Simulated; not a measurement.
**Collinear magnetic orders of Cu2O (Cuprite)**

Does Cu2O (Cuprite) prefer parallel or opposed moments?

Calculated with an electronic-structure code; PBE with U = 6 eV on Cu d; plane-wave spin-polarised DFT, collinear, default PAW files, self-consistent single point.

The database entry behind the starting cell differs from later determinations by our own check (0.1 to 0.3 % short, probably kX units), so it need not match the best structure at ambient conditions.

## Step 1: Starting point

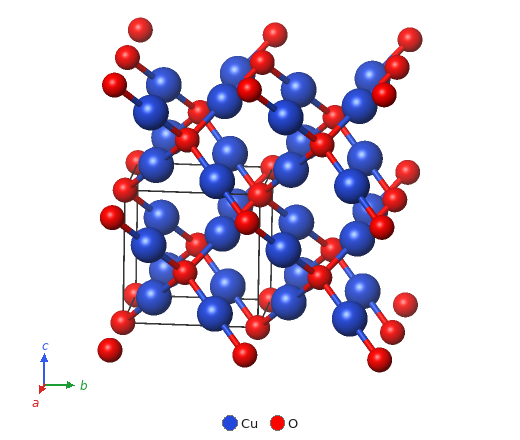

The starting structure, seen slightly off an axis (copper blue, oxygen red). 2×2×2 cells are drawn. Bonds to atoms that aren't drawn are left out. Some periodic images of atoms are drawn too.

Coordinates:

```cif
data_structure
_symmetry_space_group_name_H-M 'P 1'
_symmetry_Int_Tables_number 1
_cell_length_a 4.2600
_cell_length_b 4.2600
_cell_length_c 4.2600
_cell_angle_alpha 90.000
_cell_angle_beta 90.000
_cell_angle_gamma 90.000
_cell_volume 77.31
loop_
_atom_site_label
_atom_site_type_symbol
_atom_site_fract_x
_atom_site_fract_y
_atom_site_fract_z
_atom_site_occupancy
Cu1 Cu 0.25000 0.25000 0.25000 1
Cu2 Cu 0.25000 0.75000 0.75000 1
Cu3 Cu 0.75000 0.75000 0.25000 1
Cu4 Cu 0.75000 0.25000 0.75000 1
O5 O 0.00000 0.00000 0.00000 1
O6 O 0.50000 0.50000 0.50000 1
```

## Step 2: Start 1: ferro ++++

The first start has every moment pointing the same way.

File input.yaml:

```yaml
crystal:
  lattice:
    - [4.26, 0.0, 0.0]
    - [0.0, 4.26, 0.0]
    - [0.0, 0.0, 4.26]
  atoms:
    - { symbol: Cu, position: [0.25, 0.25, 0.25], spin: 1.0 }
    - { symbol: Cu, position: [0.25, 0.75, 0.75], spin: 1.0 }
    - { symbol: Cu, position: [0.75, 0.75, 0.25], spin: 1.0 }
    - { symbol: Cu, position: [0.75, 0.25, 0.75], spin: 1.0 }
    - { symbol: O, position: [0.0, 0.0, 0.0] }
    - { symbol: O, position: [0.5, 0.5, 0.5] }
magnetization:
  spin_polarized: true
kpoints:
  mp_grid: { grid: [6, 6, 6] }
hamiltonian:
  xc: pbe
  hubbard: { sites: [{ species: Cu, l: d, u_eff: 6.0 }] }
scf:
  occupations: { method: fermi_dirac, width: 0.02 }
checkpoint:
  write: ground.run
  compress: false
  write_wavefunctions: false
  write_every: 100000
output:
  write_density: true
  write_potential: true
  elf: true
  volumetric_format: npy
```

Launch:

```
$ dft run input.yaml --threads 4 --pin off --max-ram 8192MiB --backend cpu --events-out ev --progress --plain --runs-dir out
```

Numbers of over 12 decimals in the logs are rounded to 6 here.

The log of the run:

```text
Cu: projections on atomic orbitals take those of the free atom [Ne] 3s2 3p6 3d10 4s1, of charge +0.00 (hamiltonian.pseudopotentials.projection_atoms); the dataset's partial waves leave at most 2.0e-6 of an orbital's norm unspanned inside its sphere
O: projections on atomic orbitals take those of the free atom [He] 2s2 2p4, of charge +0.00 (hamiltonian.pseudopotentials.projection_atoms); the dataset's partial waves leave at most 1.9e-8 of an orbital's norm unspanned inside its sphere
Engine: dft, aarch64-unknown-linux-gnu
Pseudopotentials: kind: paw
Pseudopotential: Cu, paw, valence charge 19, recommended cutoff 420 eV (normal), Cu.paw
Pseudopotential: O, paw, valence charge 6, recommended cutoff 420 eV (normal), O.paw
Functional definition: PBE
  parameter kappa = 0.804
  parameter beta = 0.066725
  exchange = pbe_x(kappa = kappa, mu = beta*pi^2/3)
  correlation = pbe_c(beta = beta)
Crystal: 6 atoms, lattice volume = 77.309 Å³
Basis set: ecut = 420 eV, 1503 PW (Γ)
Bands: 56, of which v1, the nominal top of the filled ones, is band 44 counted from 1 (43 counted from 0)
Symmetry: 48 space group operations
Space group: Pn-3m (ITA 224), of the structure as read, at distance tolerance 4.3e-5 Å
Magnetic group: BNS 224.110 (UNI 1612), of the structure as read, at distance tolerance 4.3e-5 Å
k-points: 20 of 216
Non-local potential: Cu, projectors of the file, l = 0: 3, l = 1: 2, l = 2: 3, l = 3: 1
Non-local potential: O, projectors of the file, l = 0: 2, l = 1: 2, l = 2: 1
PAW form: soft (Blöchl's): semilocal exchange-correlation on the pseudo side does not see the compensation charge
PAW one-centre angular grid: Cu, 590 points (default); XC on 64 Gauss nodes
PAW one-centre angular grid: O, 110 points (default); XC on 64 Gauss nodes
Initial density: superposition of atomic densities (chi_scale 0.1, normalization cell, long waves kept (reshape's long-wave potential 0.00 eV rms))
Starting moments: Σ|m| = 4 μB on 4 of 6 sites
Initial wavefunctions: pseudopotential atomic-orbital guess
Functional: x = pbe(κ = 0.804, μ = 0.219515), c = pbe(β = 0.066725)
iter 1 solved again at ethr=1.95e-3 eV; its pass at ethr=3.10e-3 eV (dr2=1.71e0 eV) is discarded
SCF iter   1: F=—  HF=-27628.617687 eV  |F-HF|=—  |Δ(HF+E_count)|=         —  Δρ=1.11e-1 (↑1.02e-1 ↓1.11e-1)  dr2=1.73e0  dr2_m=7.41e0  M=0.009 μB ∫|m|=0.619 μB  β_m=0.30  ethr=1.95e-3  ⟨swp⟩=1.1  Hψ=10241  notcnv=0
preconditioner: auto → Resta (q_TF=auto, 2.788 Å⁻¹)  ε∞=6.7  [insulator: Δε(μ)=0.381 eV  Ē_g=13.220 eV  σ=0.020 eV  W_gap=0.71  n_scr=26 (ndim 8)  ℏωp=31.6 eV  f_vac=0.004  D(μ)=0.17/eV (n_scr^D=0)  ε∞_Penn≈6.7]
spin=Collinear: Resta preconditioning applied to the charge; magnetization (m = ρ↑ − ρ↓) channel mixes plain (no charge-response kernel on spin).
SCF iter   2: F=—  HF=-27629.029792 eV  |F-HF|=—  |Δ(HF+E_count)|=   4.12e-1  Δρ=8.01e-2 (↑8.01e-2 ↓7.01e-2)  dr2=2.76e-1  dr2_m=3.85e0  M=0.000 μB ∫|m|=0.516 μB  β_m=0.30  ethr=1.95e-3  ⟨swp⟩=2.1  Hψ=3227  notcnv=0  defer=4
SCF iter   3: F=—  HF=-27629.435058 eV  |F-HF|=—  |Δ(HF+E_count)|=   4.05e-1  Δρ=5.74e-2 (↑5.74e-2 ↓5.07e-2)  dr2=6.19e-2  dr2_m=2.03e0  M=0.000 μB ∫|m|=0.414 μB  β_m=0.30  ethr=3.13e-4  ⟨swp⟩=2.6  Hψ=3640  notcnv=0  defer=199
SCF iter   4: F=—  HF=-27629.669948 eV  |F-HF|=—  |Δ(HF+E_count)|=   2.35e-1  Δρ=4.17e-2 (↑4.17e-2 ↓3.65e-2)  dr2=2.24e-2  dr2_m=1.08e0  M=0.000 μB ∫|m|=0.332 μB  β_m=0.30  ethr=7.03e-5  ⟨swp⟩=2.0  Hψ=3125  notcnv=0  defer=208
SCF iter   5: F=—  HF=-27629.771324 eV  |F-HF|=—  |Δ(HF+E_count)|=   1.01e-1  Δρ=2.95e-2 (↑2.95e-2 ↓2.76e-2)  dr2=3.88e-3  dr2_m=5.76e-1  M=0.000 μB ∫|m|=0.265 μB  β_m=0.30  ethr=2.54e-5  ⟨swp⟩=2.0  Hψ=3434  notcnv=0  defer=208
SCF iter   6: F=—  HF=-27629.820163 eV  |F-HF|=—  |Δ(HF+E_count)|=   4.88e-2  Δρ=2.10e-2 (↑2.10e-2 ↓2.10e-2)  dr2=2.61e-4  dr2_m=3.12e-1  M=0.000 μB ∫|m|=0.210 μB  β_m=0.30  ethr=4.41e-6  ⟨swp⟩=2.0  Hψ=3353  notcnv=0  defer=208
SCF iter   7: F=—  HF=-27629.847061 eV  |F-HF|=—  |Δ(HF+E_count)|=   2.69e-2  Δρ=1.63e-2 (↑1.47e-2 ↓1.63e-2)  dr2=1.26e-3  dr2_m=1.70e-1  M=0.000 μB ∫|m|=0.167 μB  β_m=0.30  ethr=2.97e-7  ⟨swp⟩=2.0  Hψ=4145  notcnv=0  defer=204
Mixer restart at iter 7: flushing history
spin-set hold released at iteration 7 (site moments contracting): the magnetisation degrees of freedom join the quasi-Newton model from the next iteration; the mixer history was flushed
SCF iter   8: F=—  HF=-27629.860932 eV  |F-HF|=—  |Δ(HF+E_count)|=   1.39e-2  Δρ=1.20e-2 (↑1.10e-2 ↓1.20e-2)  dr2=4.78e-4  dr2_m=9.33e-2  M=0.000 μB ∫|m|=0.134 μB  β_m=0.65  ethr=2.97e-7  ⟨swp⟩=2.3  Hψ=3863  notcnv=0  defer=204
SCF iter   9: F=—  HF=-27629.878243 eV  |F-HF|=—  |Δ(HF+E_count)|=   1.73e-2  Δρ=6.58e-4 (↑2.86e-4 ↓6.58e-4)  dr2=1.38e-4  dr2_m=1.27e-4  M=0.000 μB ∫|m|=0.024 μB  β_m=0.72  ethr=2.97e-7  ⟨swp⟩=2.4  Hψ=4375  notcnv=0  defer=204
SCF iter  10: F=—  HF=-27629.878584 eV  |F-HF|=—  |Δ(HF+E_count)|=   3.42e-4  Δρ=8.28e-4 (↑8.28e-4 ↓4.60e-4)  dr2=6.78e-4  dr2_m=3.24e-5  M=0.000 μB ∫|m|=0.012 μB  β_m=0.59  ethr=1.56e-7  ⟨swp⟩=2.0  Hψ=4110  notcnv=0  defer=204
SCF iter  11: F=—  HF=-27629.878426 eV  |F-HF|=—  |Δ(HF+E_count)|=   1.58e-4  Δρ=1.58e-4 (↑1.58e-4 ↓1.39e-4)  dr2=1.25e-6  dr2_m=1.54e-5  M=0.000 μB ∫|m|=0.010 μB  β_m=0.80  ethr=1.56e-7  ⟨swp⟩=2.0  Hψ=3860  notcnv=0  defer=204
SCF iter  12: F=—  HF=-27629.878479 eV  |F-HF|=—  |Δ(HF+E_count)|=   5.30e-5  Δρ=3.01e-5 (↑2.54e-5 ↓3.01e-5)  dr2=5.49e-7  dr2_m=3.16e-7  M=0.000 μB ∫|m|=0.001 μB  β_m=0.90  ethr=1.42e-9  ⟨swp⟩=2.5  Hψ=3867  notcnv=0  defer=204
SCF iter  13: F=—  HF=-27629.878481 eV  |F-HF|=—  |Δ(HF+E_count)|=   1.22e-6  Δρ=3.30e-5 (↑1.29e-5 ↓3.30e-5)  dr2=8.77e-7  dr2_m=8.25e-8  M=0.000 μB ∫|m|=0.001 μB  β_m=0.95  ethr=6.24e-10  ⟨swp⟩=2.0  Hψ=3156  notcnv=0  defer=204
SCF iter  14: F=—  HF=-27629.878481 eV  |F-HF|=—  |Δ(HF+E_count)|=   3.99e-8  Δρ=1.17e-5 (↑9.73e-6 ↓1.17e-5)  dr2=2.08e-7  dr2_m=1.93e-8  M=0.000 μB ∫|m|=0.000 μB  β_m=0.87  ethr=6.24e-10  ⟨swp⟩=2.0  Hψ=3156  notcnv=0  defer=204
iter 15 did not close the SCF: its close was put off for a magnetic moment that had not settled (scf_convergence_deferred on its scf_iter line)
SCF iter  15: F=-27629.878481 eV  HF=-27629.878481 eV  |F-HF|=1.60e-9  |Δ(HF+E_count)|=   2.67e-8  Δρ=1.71e-6 (↑1.71e-6 ↓1.34e-6)  dr2=2.28e-9  dr2_m=4.53e-10  M=0.000 μB ∫|m|=0.000 μB  β_m=0.93  ethr=1.14e-10  ⟨swp⟩=7.4  Hψ=7025  notcnv=0
SCF iter  16: F=-27629.878481 eV  HF=-27629.878481 eV  |F-HF|=2.55e-11  |Δ(HF+E_count)|=   2.16e-9  Δρ=2.59e-7 (↑1.44e-7 ↓2.59e-7)  dr2=4.91e-11  dr2_m=1.66e-11  M=0.000 μB ∫|m|=0.000 μB  ethr=2.59e-12  ⟨swp⟩=1.1  Hψ=5757  notcnv=0
SCF 1 converged in 16 iterations: F = -27629.878481 eV  dr2 = 4.91e-11
  greatest PAW one-centre occupation: 1.000 electrons in one spin orbital (limit 2), on the Cu atom at site 3 (counted from 0), in its partial waves of l = 0
WARN: the starting moments were not kept: the SCF closed with an absolute magnetisation of 4.1e-6 μB, where they sum to 4 μB in size (4 sites). That is at most 0.1 of that sum. Measured as dr2_m measures the in/out step, that magnetisation stands 3.7e-12 eV from none, at or under the dr2_threshold of 1.0e-7 eV: it is no larger than a step whose dr2_m would equal this threshold. The system may hold no moment; this SCF [...]
SCF converged after 16 iterations
Magnetization: 0.0000 μB (44.0000 up, 44.0000 down)
Absolute magnetization: 0.0000 μB (∫|ρ↑−ρ↓|, with the PAW one-centre terms)
Spin contamination: 0.0000 ħ² per cell (⟨S²⟩ above its minimum at these occupations)
Per-site moments (μB) at R_I (Å): [(8.772932255255069e-8, 0.760912), (8.772932267238281e-8, 0.760912), (8.7729322583795e-8, 0.760912), (8.772932264489896e-8, 0.760912), (8.031118829101402e-7, 0.760912), (8.031118830167458e-7, 0.760912)]
Free energy (F): -27629.878481 eV
Harris-Foulkes:  -27629.878481 eV  (|F-HF|=2.55e-11)
Internal energy: -27629.878481 eV  (E = F + TS)
E sigma→0 (E₀):  -27629.878481 eV
Fermi energy:    10.393426 eV
--- Per-component energies (eV) ---
  E_band       = -1897.215649
  E_kinetic    = 1550.732745
  E_local      = -19813.714673  (includes V_loc(G=0)·N_el)
  E_nonlocal   = 1702.691648
  E_hartree    = 8679.843383
  E_xc         = -497.460515
  E_vxc        = -639.421637  (∫ρ·V_xc dr)
  E_hubbard    = 2.580340  (on-site DFT+U / exact-exchange correction)
  E_vhub       = -111.997477  (the Hubbard potential's part of the band-sum identity)
  E_paw        = -7004.298319  (= ΣΔE_a)
  E_vpaw       = -1945.199460  (= ΣTr[D̂ρ^β])
  E_aug_tail   = 0.006060  (compensation charges beyond the density's cutoff)
  E_ewald      = -12250.259150
  E_smearing   = -0.000000  (= −TS)
  E_closure    = -0.000000  (closes the sum)
  Σ components = -27629.878481   (vs F -27629.878481, Δ=0.00e0)
--- Band table (eV; the first three rows and the last of 40) ---
  k-point 0 ↑: bands = [... 40 lower, 7.0059, 9.9264, 9.9264, 9.9264, 10.8363, 12.2395, 12.2395, 18.9543, ... 8 higher]
  k-point 1 ↑: bands = [... 40 lower, 7.3577, 9.1366, 9.8542, 9.8542, 11.1591, 12.6692, 12.9885, 18.4843, ... 8 higher]
  k-point 2 ↑: bands = [... 40 lower, 8.0244, 8.0244, 9.6609, 9.6609, 11.9689, 13.5046, 13.7692, 17.0764, ... 8 higher]
  k-point 19 ↓: bands = [... 40 lower, 8.6136, 9.1845, 9.1845, 9.1845, 13.4416, 13.4416, 13.4416, 15.8068, ... 8 higher]
Occupation matrices written to <dir>
```

Wall time 4.4 s (4 threads of Arm Neoverse V2, shared host); peak memory 0.49 GiB; 15 s of CPU time.

The site moment vanishes on all atoms.

The run ends non-magnetic by the rule used here (no moment over 0.15 μB; the largest is 0.000).

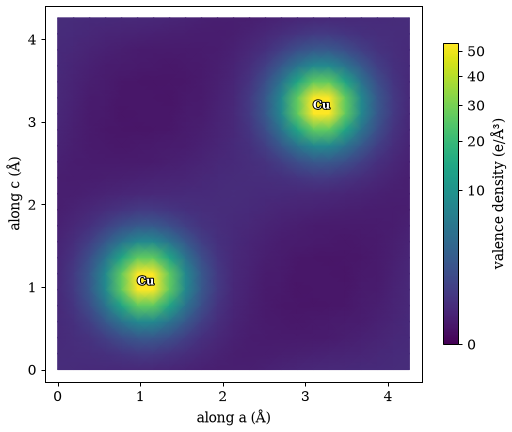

Valence density in the ac plane at fractional y = 0.250, with atoms of Cu within 0.2 Å of it. It is the smooth field of the valence electrons, not physical close to the nuclei. The colour scale is stretched toward low values.

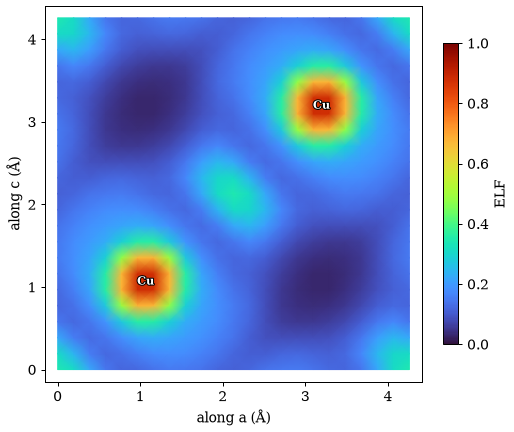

ELF in the ac plane at fractional y = 0.250, with atoms of Cu within 0.2 Å of it. It is the smooth field of the valence electrons, not physical close to the nuclei.

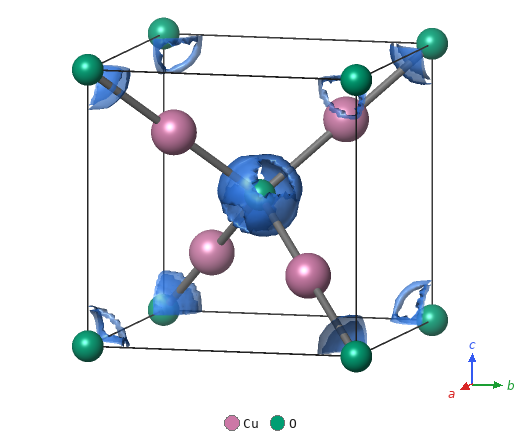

Surface of ELF = 0.8. Bonds to atoms that aren't drawn are left out.

## Step 3: Order 2, typed as antiferro q=(1/2,1/2,1/2) +−+−+−+−

Wavevectors q are in fractions of the reciprocal vectors of the first cell as typed.

Now an order with opposed moments, at the same cutoff and smearing.

The cell is doubled to 12 atoms to hold this order.

input.yaml, the sections that differ from step 2:

```yaml
crystal:
  lattice:
    - [8.52, 0.0, 0.0]
    - [4.26, 4.26, 0.0]
    - [4.26, 0.0, 4.26]
  atoms:
    - { symbol: Cu, position: [0.875, 0.25, 0.25], spin: 1.0 }
    - { symbol: Cu, position: [0.375, 0.25, 0.25], spin: -1.0 }
    - { symbol: Cu, position: [0.375, 0.75, 0.75], spin: 1.0 }
    - { symbol: Cu, position: [0.875, 0.75, 0.75], spin: -1.0 }
    - { symbol: Cu, position: [0.875, 0.75, 0.25], spin: 1.0 }
    - { symbol: Cu, position: [0.375, 0.75, 0.25], spin: -1.0 }
    - { symbol: Cu, position: [0.875, 0.25, 0.75], spin: 1.0 }
    - { symbol: Cu, position: [0.375, 0.25, 0.75], spin: -1.0 }
    - { symbol: O, position: [0.0, 0.0, 0.0] }
    - { symbol: O, position: [0.5, 0.0, 0.0] }
    - { symbol: O, position: [0.75, 0.5, 0.5] }
    - { symbol: O, position: [0.25, 0.5, 0.5] }
kpoints:
  mp_grid: { grid: [3, 6, 6] }
# magnetization, hamiltonian, scf, checkpoint: as in step 2
# output: removed
```

The log of the run:

```text
[...]
Crystal: 12 atoms, lattice volume = 154.618 Å³
Basis set: ecut = 420 eV, 2975 PW (Γ)
Bands: 111, of which v1, the nominal top of the filled ones, is band 88 counted from 1 (87 counted from 0)
[... 1 set-up line as in the run before ...]
[...]
k-points: 10 of 108
[...]
Starting moments: Σ|m| = 8 μB on 8 of 12 sites
Starting magnetic order: antiferromagnet; a translation exchanges its spin sublattices: spin-degenerate at every k-point
[...]
SCF iter  16: F=-55259.756972 eV  HF=-55259.756972 eV  |F-HF|=5.24e-10  |Δ(HF+E_count)|=   2.10e-8  Δρ=4.65e-7 (↑4.65e-7 ↓4.65e-7)  dr2=3.35e-10  dr2_m=1.23e-10  M=0.000 μB ∫|m|=0.000 μB  ethr=4.67e-12  ⟨swp⟩=1.0  Hψ=2919  notcnv=0
SCF 1 converged in 16 iterations: F = -55259.756972 eV  dr2 = 3.35e-10
[...]
SCF converged after 16 iterations
Magnetization: 0.0000 μB (88.0000 up, 88.0000 down)
Absolute magnetization: 0.0000 μB (∫|ρ↑−ρ↓|, with the PAW one-centre terms)
[...]
Per-site moments (μB) at R_I (Å): [(-1.4295682242885002e-6, 0.760912), (1.4295682242885002e-6, 0.760912), (-1.4295682242761605e-6, 0.760912), (1.4295682242761607e-6, 0.760912), (-1.4295682244654181e-6, 0.760912), (1.4295682244654181e-6, 0.760912), (-1.4295682243335838e-6, 0.760912), (1.4295682243335838e-6, 0.760912), (6.859005476985581e-7, 0.760912), (-6.85900547698558e-7, 0.760912), (6.85900547739423e-7, 0.760912), (-6.859005477394229e-7, 0.760912)]
Free energy (F): -55259.756972 eV
[...]
Internal energy: -55259.756972 eV  (E = F + TS)
E sigma→0 (E₀):  -55259.756972 eV
Fermi energy:    10.393430 eV
[...]
Occupation matrices written to <dir>
```

Run time: 4.8 s. Hardware: 4 threads; peak memory 0.86 GiB; 18 s of CPU time.

The site moment vanishes on all atoms.

The run ends non-magnetic by the rule used here (no moment over 0.15 μB; the largest is 0.000).

## Step 4: Results

| Quantity | Value |
| --- | --- |
| lowest state found | non-magnetic |
| starts that kept a moment | 0 of 2 |

In words: None of the 2 starts keeps a moment, so these runs find no magnetism at this level; orders in larger cells may still exist. The runs' energies spread over under 0.001 meV an atom.

Caveats: Only 1 distinct collinear end states were compared; further patterns, canted and longer-period orders are not in the ranking. The cell is a database entry; whether it is the phase that this substance takes at low temperature was not checked, so the results belong to this structure alone.

[Logs and program files are shortened in this print: banners, set-up blocks, solver, clock and traceback lines can be left out without a mark of their own.]

[Logs are printed without paths, hosts, clocks, repeated set-up lines and the standing remarks that a program may print on its own settings, such as how far it seeks lower states.]

[Hosts, paths, dates, database ids (printed as entryN), source tags and the programs' standing remarks are cut or masked in the printed files.]

[Where a cell is said to come from a database of computed structures, the database is the Materials Project.]
